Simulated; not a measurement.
# Atoms in FeO

FeO in the monoclinic space group C2/m, with a = 5.267 Å, b = 3.044 Å, c = 3.048 Å and β = 125.1°. Cell and atoms were relaxed with PBE.

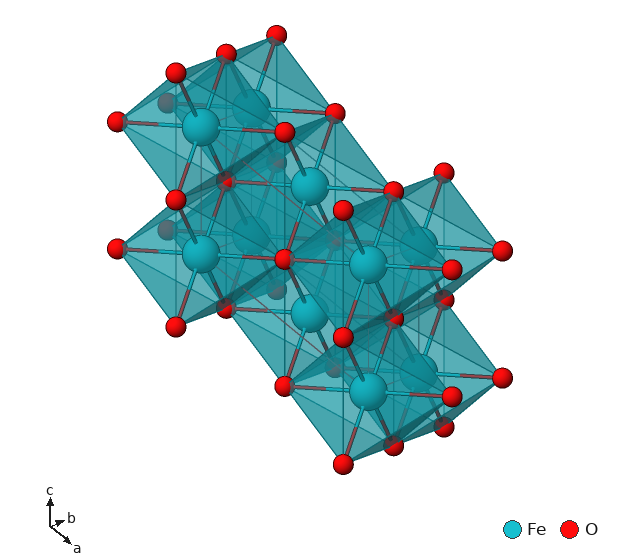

The Fe atoms sit inside the shaded polyhedra. The frame is the conventional cell. Atoms beyond the cell are drawn where they complete the neighbours of those inside.

Each Fe has six O neighbours, 2.15 Å away, at the corners of a regular octahedron. The FeO₆ octahedra share edges and corners with one another. Each O is bound to six Fe. The bonds link all atoms into one three-dimensional net.

With 2 formula units in a cell of 40.0 Å³ the density is 5.97 g/cm³. The structure is taken as given: this run doesn't tell whether it is the form that the compound takes at room conditions.

Measured cost: 4.2 min on 1 thread of Intel Xeon 6975P-C (Granite Rapids), shared host (cell relaxation, PBE, spin-polarised, FeO, 4 atoms, k-mesh 10×10×5, cutoff 420 eV).
